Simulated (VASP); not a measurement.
# Lithium with r2SCAN + rVV10: from relaxation to properties, part 2 of 3

What structure does Lithium take at this level, and what are its properties? Left out of this account: 8 further runs (phonons: it ended without a result to show; self-consistent run: a volume scan without its fit). The start is a cell from a database of measured crystal structures.

VASP 6.6.1; r2SCAN with rVV10; plane waves and PAW (Li_sv).

Still holding for the runs below: This run has no spin polarisation. Its electron count is odd, so without a moment it is a metal by construction. The k-mesh is coarse for a metal.

So far. Step 2 (Full relaxation (r2SCAN + rVV10)): It ends with forces that vanish by symmetry and a pressure of -0.08 GPa. The volume lies -7.0 % from that of the database's start, which holds the thermal and zero-point expansion of its experiment. The relaxed cell has a = 3.426 Å (conventional setting).

**3. Second relaxation**

A relaxation keeps the plane waves of the cell it began with, so it is repeated from the new cell, on a basis made for it.

INCAR

```
SYSTEM = Li
PREC = Accurate
ENCUT = 650
EDIFF = 1E-06
NELM = 100
ISMEAR = 1
SIGMA = 0.2
LREAL = .FALSE.
ALGO = Normal
METAGGA = R2SCAN
LUSE_VDW = .TRUE.
IVDW_NL = 2
BPARAM = 11.95
CPARAM = 0.0093
LASPH = .TRUE.
NBANDS = 7
LORBIT = 11
LWAVE = .FALSE.
LCHARG = .FALSE.
KPAR = 2
IBRION = 2
NSW = 60
ISIF = 3
EDIFFG = -0.01
```

POSCAR

```
Li
1.0
   -1.7129446504      1.7129446504      1.7129446504
    1.7129446504     -1.7129446504      1.7129446504
    1.7129446504      1.7129446504     -1.7129446504
Li
1
Direct
    0.0000000000      0.0000000000      0.0000000000
```

KPOINTS

```
Automatic mesh
0
Gamma
11 11 11
0 0 0
```

The projector-augmented-wave data sets are Li_sv (PBE family, release 64).

On the command line:

```console
> mpirun -np 2 vasp_std
```

The program printed:

```text
[banner, memory and clock lines left out]
running    2 mpi-ranks, on    1 nodes
 distrk:  each k-point on    1 cores,    2 groups
 distr:  one band on    1 cores,    1 groups

 POSCAR found type information on POSCAR Li
 POSCAR found :  1 types and       1 ions
 [... a notice as in an earlier step ...]

 [... a notice as in an earlier step ...]

 LDA part: xc-table for (None), standard interpolation
 POSCAR, INCAR and KPOINTS ok, starting setup
 FFT: planning ... GRIDC
 FFT: planning ... GRID_SOFT
 FFT: planning ... GRID
 WAVECAR not read
 entering main loop
       N       E                     dE             d eps       ncg     rms          rms(c)
Total rVV10 correction in eV:      0.0865546     3.0000000
Total rVV10 correction in eV:      0.0865546     3.0000000
DAV:   1     0.349531150398E-01    0.34953E-01   -0.77311E+02   784   0.327E+02
DAV:   2    -0.245386263571E+01   -0.24888E+01   -0.24539E+01  1078   0.481E+01
DAV:   3    -0.257947379941E+01   -0.12561E+00   -0.12557E+00   966   0.749E+00
DAV:   4    -0.258067855160E+01   -0.12048E-02   -0.12047E-02  1036   0.848E-01
DAV:   5    -0.258068397847E+01   -0.54269E-05   -0.54269E-05  1050   0.544E-02    0.131E-01
Total rVV10 correction in eV:      0.0863611     3.0000003
Total rVV10 correction in eV:      0.0863611     3.0000003
DAV:   6    -0.229818551391E+01    0.28250E+00   -0.13965E-01  1183   0.222E+00    0.239E-01
Total rVV10 correction in eV:      0.0864190     3.0000004
Total rVV10 correction in eV:      0.0864190     3.0000004
DAV:   7    -0.229805262671E+01    0.13289E-03   -0.31249E-04   924   0.176E-01    0.243E-01
Total rVV10 correction in eV:      0.0860212     3.0000004
Total rVV10 correction in eV:      0.0860212     3.0000004
DAV:   8    -0.229920365358E+01   -0.11510E-02   -0.41326E-04   784   0.213E-01    0.542E-02
Total rVV10 correction in eV:      0.0859233     3.0000004
Total rVV10 correction in eV:      0.0859233     3.0000004
DAV:   9    -0.229970905480E+01   -0.50540E-03   -0.50700E-04   819   0.192E-01    0.863E-02
Total rVV10 correction in eV:      0.0859616     3.0000004
Total rVV10 correction in eV:      0.0859616     3.0000004
DAV:  10    -0.229968438326E+01    0.24672E-04   -0.83989E-05   812   0.677E-02    0.704E-02
Total rVV10 correction in eV:      0.0860651     3.0000004
Total rVV10 correction in eV:      0.0860651     3.0000004
DAV:  11    -0.229957375802E+01    0.11063E-03   -0.78043E-04   819   0.160E-01    0.248E-02
Total rVV10 correction in eV:      0.0860852     3.0000004
Total rVV10 correction in eV:      0.0860852     3.0000004
DAV:  12    -0.229938013694E+01    0.19362E-03   -0.82753E-05   833   0.570E-02    0.114E-02
Total rVV10 correction in eV:      0.0860860     3.0000004
Total rVV10 correction in eV:      0.0860860     3.0000004
DAV:  13    -0.229911679757E+01    0.26334E-03   -0.41089E-05   805   0.367E-02    0.516E-03
Total rVV10 correction in eV:      0.0860899     3.0000004
Total rVV10 correction in eV:      0.0860899     3.0000004
DAV:  14    -0.229907347080E+01    0.43327E-04   -0.14919E-06  1141   0.895E-03    0.158E-03
Total rVV10 correction in eV:      0.0860911     3.0000004
Total rVV10 correction in eV:      0.0860911     3.0000004
DAV:  15    -0.229907004148E+01    0.34293E-05   -0.62428E-08   616   0.202E-03    0.397E-04
Total rVV10 correction in eV:      0.0860916     3.0000004
Total rVV10 correction in eV:      0.0860916     3.0000004
DAV:  16    -0.229906241287E+01    0.76286E-05   -0.34219E-08   427   0.130E-03    0.141E-04
Total rVV10 correction in eV:      0.0860913     3.0000004
Total rVV10 correction in eV:      0.0860913     3.0000004
DAV:  17    -0.229906458160E+01   -0.21687E-05   -0.40762E-09   427   0.579E-04    0.380E-05
Total rVV10 correction in eV:      0.0860913     3.0000004
Total rVV10 correction in eV:      0.0860913     3.0000004
DAV:  18    -0.229906332464E+01    0.12570E-05   -0.45268E-10   413   0.204E-04    0.365E-05
Total rVV10 correction in eV:      0.0860913     3.0000004
Total rVV10 correction in eV:      0.0860913     3.0000004
DAV:  19    -0.229906385837E+01   -0.53373E-06   -0.88830E-11   406   0.976E-05
Total rVV10 correction in eV:      0.0860913     3.0000004
Total rVV10 correction in eV:      0.0860913     3.0000004
   1 F= -.22990639E+01 E0= -.22989278E+01  d E =-.229906E+01
 curvature:   0.00 expect dE= 0.000E+00 dE for cont linesearch  0.000E+00
 trial: gam= 0.00000 g(F)=  0.668E-62 g(S)=  0.140E-04 ort = 0.000E+00 (trialstep = 0.100E+01)
 search vector abs. value=  0.140E-04
 reached required accuracy - stopping structural energy minimisation
```

It took 40 s on 2 MPI ranks of Intel Xeon 6975P-C (Granite Rapids), shared host; peak memory 0.47 GiB; 78 s of CPU time.

Parts of OUTCAR (step 3):

```text
  LATTYP: Found a body centered cubic cell.
 ALAT       =     3.4258893008

The static configuration has the point symmetry O_h .

 Found     56 irreducible k-points:

   ENCUT  =  650.0 eV  47.77 Ry    6.91 a.u.   6.17  6.17  6.17*2*pi/ulx,y,z

   NELECT =       3.0000    total number of electrons

 E-fermi :   0.6838

 k-point     1 :       0.0000    0.0000    0.0000
  band No.  band energies     occupation
      1     -47.3470      2.00000
      2      -3.2357      2.00000
      3      17.0500      0.00000
      4      17.0500      0.00000
      5      17.0503      0.00000
      6      21.3024      0.00000
      7      21.3028      0.00000

 k-point     2 :       0.0909    0.0000    0.0000
  band No.  band energies     occupation
      1     -47.3452      2.00000
      2      -3.0639      2.00000
      3      15.6769      0.00000
      4      16.1519      0.00000
      5      16.7022      0.00000
      6      19.7045      0.00000
      7      19.7260      0.00000

  Total       -0.0098326     -0.0098326     -0.0098326      0.0000000     -0.0000000     -0.0000000
  in kB       -0.7835920     -0.7835920     -0.7835920      0.0000000     -0.0000000     -0.0000000
  external PRESSURE =      -0.7835920 kB  Pullay stress =       0.0000000 kB

 POSITION                                       TOTAL-FORCE (eV/Angst)
 -----------------------------------------------------------------------------------
      0.00000      0.00000      0.00000         0.000000     -0.000000      0.000000
 -----------------------------------------------------------------------------------
    total drift:                               -0.000000     -0.000000     -0.000000

  FREE ENERGIE OF THE ION-ELECTRON SYSTEM (eV)
  ---------------------------------------------------
  free  energy   TOTEN  =        -2.2990638584 eV

  energy  without entropy=       -2.2986557271  energy(sigma->0) =       -2.29892781

[... 7 parts as in an earlier step ...]

[... 6 further parts left out ...]
```

CONTCAR:

```
Li
   1.00000000000000
    -1.7129446504000001    1.7129446504000001    1.7129446504000001
     1.7129446504000001   -1.7129446504000001    1.7129446504000001
     1.7129446504000001    1.7129446504000001   -1.7129446504000001
  Li
     1
Direct
     0.0000000000000000    0.0000000000000000    0.0000000000000000
```

Little changed from the start: no atom moved by 0.005 Å and no cell edge by 0.1 %.

Numbers from this step:

```yaml
free_energy_toten: -2.299 eV
energy_at_zero_smearing: -2.299 eV
fermi_energy: 0.6838 eV
pressure: -0.07836 GPa
scf_cycles_over_all_ionic_steps: 19
```

It ends with forces that vanish by symmetry and a pressure of -0.08 GPa. The volume moved by under 0.01 %: the run met its threshold at the first step.

**4. Single point with fields (r2SCAN + rVV10)**

The relaxed cell gets a fresh self-consistent run, on a basis set for its own volume, to fix the density and to check the remaining stress.

Changes to INCAR since step 3:

```diff
@@ -18,7 +18,5 @@
 LWAVE = .FALSE.
-LCHARG = .FALSE.
-KPAR = 2
-IBRION = 2
-NSW = 60
-ISIF = 3
-EDIFFG = -0.01
+LCHARG = .TRUE.
+ISIF = 2
+LELF = .TRUE.
+LVHAR = .TRUE.
```

POSCAR is that of step 3.

KPOINTS is that of step 3.

On the command line:

```console
> mpirun -np 2 vasp_std
```

The program printed:

```text
[banner, memory and clock lines left out]
running    2 mpi-ranks, on    1 nodes
 distrk:  each k-point on    2 cores,    1 groups
 distr:  one band on    1 cores,    2 groups

 POSCAR found type information on POSCAR Li
 POSCAR found :  1 types and       1 ions
 [... a notice as in an earlier step ...]

 [... a notice as in an earlier step ...]

 LDA part: xc-table for (None), standard interpolation
|                                                                             |
|           W    W    AA    RRRRR   N    N  II  N    N   GGGG   !!!           |
|           W    W   A  A   R    R  NN   N  II  NN   N  G    G  !!!           |
|           W    W  A    A  R    R  N N  N  II  N N  N  G       !!!           |
|           W WW W  AAAAAA  RRRRR   N  N N  II  N  N N  G  GGG   !            |
|           WW  WW  A    A  R   R   N   NN  II  N   NN  G    G                |
|           W    W  A    A  R    R  N    N  II  N    N   GGGG   !!!           |
|                                                                             |
|     The number of bands has been changed from the values supplied in        |
|     The orbitals not found in the WAVECAR file will be initialized with     |
|     random numbers, which is usually adequate. For correlated               |
|     calculations, however, you should redo the groundstate calculation.     |
|     I found NBANDS = 7. Now, NBANDS = 8.                                    |
|                                                                             |

 POSCAR, INCAR and KPOINTS ok, starting setup
 FFT: planning ... GRIDC
 FFT: planning ... GRID_SOFT
 FFT: planning ... GRID
 WAVECAR not read
 entering main loop
       N       E                     dE             d eps       ncg     rms          rms(c)
Total rVV10 correction in eV:      0.0865546     3.0000000
DAV:   1     0.260350070413E-01    0.26035E-01   -0.88381E+02   896   0.312E+02
DAV:   2    -0.252059916809E+01   -0.25466E+01   -0.23610E+01  1200   0.417E+01
DAV:   3    -0.257938926837E+01   -0.58790E-01   -0.58784E-01  1096   0.529E+00
DAV:   4    -0.258067509192E+01   -0.12858E-02   -0.12858E-02  1248   0.615E-01
DAV:   5    -0.258068393278E+01   -0.88409E-05   -0.88408E-05  1160   0.433E-02    0.131E-01
Total rVV10 correction in eV:      0.0863611     3.0000003
DAV:   6    -0.229812295688E+01    0.28256E+00   -0.13898E-01  1336   0.194E+00    0.236E-01
Total rVV10 correction in eV:      0.0864181     3.0000004
DAV:   7    -0.229804519520E+01    0.77762E-04   -0.86249E-04  1008   0.205E-01    0.242E-01
Total rVV10 correction in eV:      0.0859819     3.0000004
DAV:   8    -0.229935827181E+01   -0.13131E-02   -0.60345E-04   896   0.219E-01    0.473E-02
Total rVV10 correction in eV:      0.0859549     3.0000004
DAV:   9    -0.229961248164E+01   -0.25421E-03   -0.75504E-05  1016   0.940E-02    0.618E-02
Total rVV10 correction in eV:      0.0860548     3.0000004
DAV:  10    -0.229953866711E+01    0.73815E-04   -0.50781E-04   928   0.121E-01    0.269E-02
Total rVV10 correction in eV:      0.0861077     3.0000004
DAV:  11    -0.229937360029E+01    0.16507E-03   -0.17269E-04   984   0.727E-02    0.829E-03
Total rVV10 correction in eV:      0.0861055     3.0000004
DAV:  12    -0.229916864321E+01    0.20496E-03   -0.14920E-05   912   0.226E-02    0.400E-03
Total rVV10 correction in eV:      0.0860915     3.0000004
DAV:  13    -0.229906897014E+01    0.99673E-04   -0.14796E-06  1160   0.970E-03    0.456E-04
Total rVV10 correction in eV:      0.0860926     3.0000004
DAV:  14    -0.229905680778E+01    0.12162E-04   -0.37212E-07  1024   0.417E-03    0.500E-04
Total rVV10 correction in eV:      0.0860927     3.0000004
DAV:  15    -0.229905715824E+01   -0.35046E-06   -0.80770E-09   496   0.791E-04
Total rVV10 correction in eV:      0.0860913     3.0000004
   1 F= -.22990572E+01 E0= -.22989211E+01  d E =-.408081E-03
```

Elapsed: 26 s, on 2 MPI ranks; peak memory 0.36 GiB.

From OUTCAR (step 4):

```text
The static configuration has the point symmetry O_h .

 Found     56 irreducible k-points:

   k-points           NKPTS =     56   k-points in BZ     NKDIM =     56   number of bands    NBANDS=      8

   NELECT =       3.0000    total number of electrons

 E-fermi :   0.6838

 k-point     1 :       0.0000    0.0000    0.0000
  band No.  band energies     occupation
      1     -47.3463      2.00000
      2      -3.2358      2.00000
      3      17.0499      0.00000
      4      17.0499      0.00000
      5      17.0502      0.00000
      6      21.3023      0.00000
      7      21.3028      0.00000
    ...

 k-point     2 :       0.0909    0.0000    0.0000
  band No.  band energies     occupation
      1     -47.3445      2.00000
      2      -3.0640      2.00000
      3      15.6768      0.00000
      4      16.1518      0.00000
      5      16.7021      0.00000
      6      19.7045      0.00000
      7      19.7260      0.00000
    ...

  Total       -0.0100374     -0.0100374     -0.0100374      0.0000000      0.0000000     -0.0000000
  in kB       -0.7999148     -0.7999148     -0.7999148      0.0000000      0.0000000     -0.0000000
  external PRESSURE =      -0.7999148 kB  Pullay stress =       0.0000000 kB

 POSITION                                       TOTAL-FORCE (eV/Angst)
 -----------------------------------------------------------------------------------
      0.00000      0.00000      0.00000         0.000000      0.000000      0.000000
 -----------------------------------------------------------------------------------
    total drift:                               -0.000000     -0.000000     -0.000000

  FREE ENERGIE OF THE ION-ELECTRON SYSTEM (eV)
  ---------------------------------------------------
  free  energy   TOTEN  =        -2.2990571582 eV

  energy  without entropy=       -2.2986490775  energy(sigma->0) =       -2.29892113

[... 8 parts as in an earlier step ...]

[... 5 further parts left out ...]
```

This step gave:

* SCF cycles: 15
* bands: 8
* pressure: -0.07999 GPa

Valence electrons inside each PAW sphere by angular momentum. Sphere charges, by row:

```csv
atom,s (e),p (e),d (e),tot (e)
Li1,2.032,0.016,0,2.048
```

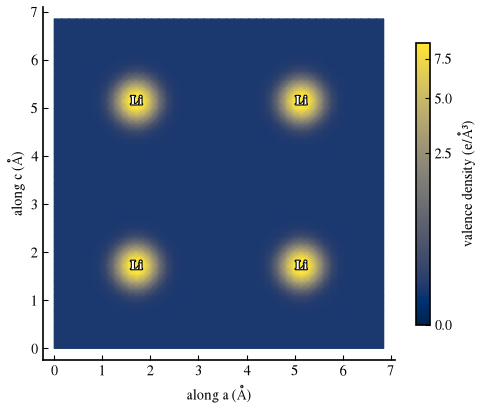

Valence density in the ac plane of the conventional cell at fractional y = 0.000, with atoms of Li within 0.2 Å of it. It is the smooth field of the valence electrons, not physical close to the nuclei. The map starts off the cell's origin, so that atoms lie inside it. The colour scale is stretched toward low values.

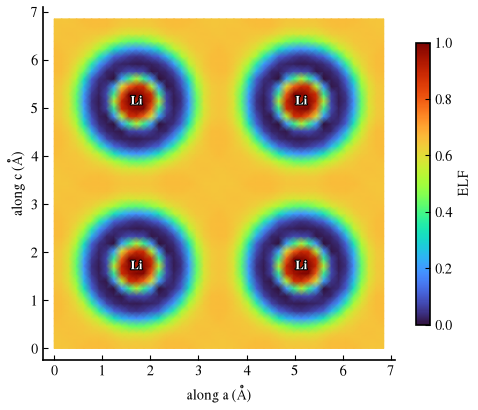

ELF in the ac plane of the conventional cell at fractional y = 0.000, with atoms of Li within 0.2 Å of it. It is the smooth field of the valence electrons, not physical close to the nuclei. The map starts off the cell's origin, so that atoms lie inside it.

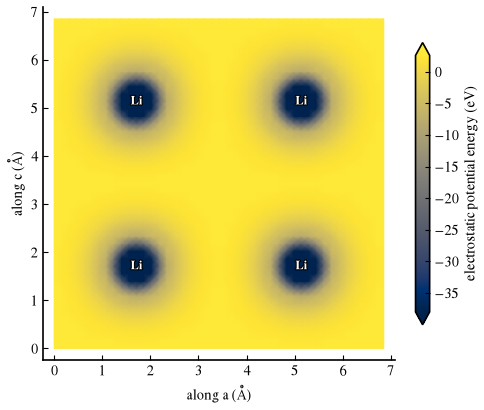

Electrostatic potential energy in the ac plane of the conventional cell at fractional y = 0.000, with atoms of Li within 0.2 Å of it. With pseudopotentials it is smooth inside the atoms' cores, unlike the true potential. The map starts off the cell's origin, so that atoms lie inside it.

In this run the pressure is -0.08 GPa, small enough to go on.

(Part 2 of 3 ends here.)

[Lines on the potential files, build, host, timing and source positions are cut from VASP's logs without a mark.]

[Logs are printed without paths, hosts, clocks, repeated set-up lines and the standing remarks that a program may print on its own settings, such as how far it seeks lower states.]

[Hosts, paths, dates, database ids (printed as entryN), source tags and the programs' standing remarks are cut or masked in the printed files.]

[A measured line is paired with the nearest computed mode of its activity, which favours agreement.]

[In band tables of VASP the shares of atoms and orbitals are scaled to a sum of 1 inside the atoms' spheres.]
